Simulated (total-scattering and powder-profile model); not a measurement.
# Thermal motion in the pair distribution function of AlNi₃

AlNi₃, cubic, space group Pm3̄m (No. 221); a = 3.523 Å (computed by DFT). G(r) was computed for X-rays from the same positions with three strengths of thermal motion, and cut at Q = 20 Å⁻¹.

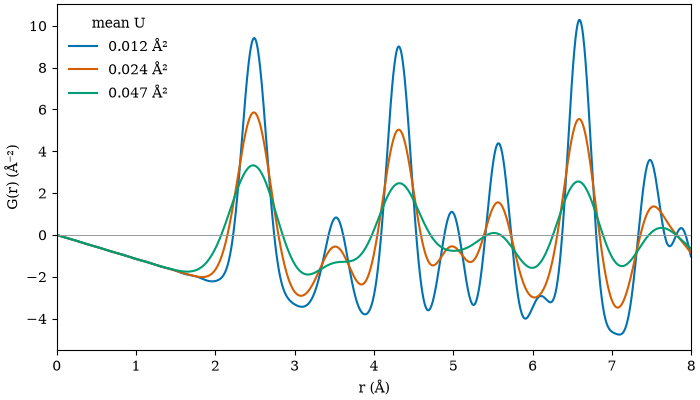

The highest peak shown, at 6.59 Å, sinks from 10.3 to 2.6 Å⁻² as the mean square displacement of the atoms (along one direction) goes from 0.012 to 0.047 Å². A pair's distance spreads by the displacements of both atoms, so its peak has the variance Uᵢ + Uⱼ; the number of pairs, and with it the area, stays. In this model the atoms move independently. Real neighbours move partly together, which keeps the first peaks sharper.
